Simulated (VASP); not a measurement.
## Nickel: pressure against volume, fitted and tested on a withheld row

System: Nickel, 1 Ni in the cell, space group Fm-3m. From the study “Nickel under strain”.

Method: PBE, spin-polarised from a ferromagnetic start (one magnetic atom a cell); plane waves and PAW (Ni) (VASP 6.6.1). Settings shared by all rows: PAW datasets (Ni), PAW release PBE 64, 19×19×19 k-mesh, ENCUT 400 eV, ISMEAR -1, SIGMA 0.05 eV, starting moments 1 μB. The run is spin-polarised, with a total moment of 0.63 μB a cell. Only the typed magnetic starts were tried, so the magnetic ground state may differ and with it the other results.

Each row is one run; the cell is scaled evenly and the fractional positions agree within 0.0002.

Results; the value marked ? is withheld:

```csv
volume (Å³/atom),pressure (GPa)
10.064,17.88
10.502,7.06
10.94,?
11.377,-8.20
11.815,-13.46
```

**Question.** Fit the rows given and predict the pressure at volume = 10.94 Å³/atom.

**Law.** The bulk modulus is B = −dP/d ln V, and it changes with volume, so the pressure is fitted as a parabola in u = ln(V/10.94). In symbols, P = c0 + c1 u + c2 u², with pressure in GPa.

**Fit.** Least squares on 4 rows gives c0 = -1.5041, c1 = -191.777 and c2 = 479.929.

```csv
volume (Å³/atom),u,computed,fit,computed − fit
10.064,-0.083461,17.88,17.845,0.035
10.502,-0.04086,7.06,7.133,-0.073
11.377,0.039168,-8.20,-8.279,0.079
11.815,0.076944,-13.46,-13.419,-0.041
```

At V = 10.94, where u = 0, the slope gives B = −dP/d ln V = 192 GPa. The fit crosses zero pressure at u = -0.00769, V = 10.86 Å³/atom.

**Prediction.** At volume = 10.94 Å³/atom, u = 0, so the law predicts -1.504 GPa. The computed value is -1.50 GPa, within one unit of its last digit of the prediction. The row lies between fitted rows, so this is an interpolation.

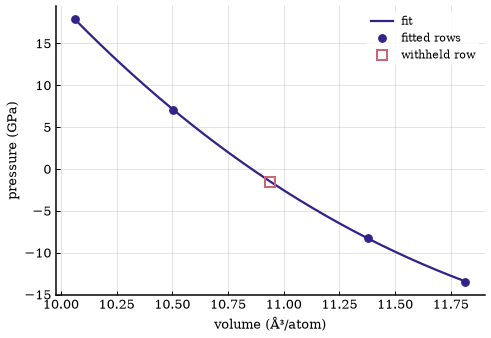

The rows, the fitted law and the withheld row.

Measured cost of this study's runs, whether or not they are used above (VASP, SCF and bands, PBE, spin-polarised, Ni, 1 atom, k-mesh 19×19×19, cutoff 400 eV): 5 runs, 14 to 21 s each, on 2 MPI ranks of AMD EPYC 9R45 (Zen 5), shared host.

[Lines on the potential files, build, host, timing and source positions are cut from VASP's logs without a mark.]

[Logs are printed without paths, hosts, clocks, repeated set-up lines and the standing remarks that a program may print on its own settings, such as how far it seeks lower states.]

[Hosts, paths, dates, database ids (printed as entryN), source tags and the programs' standing remarks are cut or masked in the printed files.]

[A measured line is paired with the nearest computed mode of its activity, which favours agreement.]

[In band tables of VASP the shares of atoms and orbitals are scaled to a sum of 1 inside the atoms' spheres.]
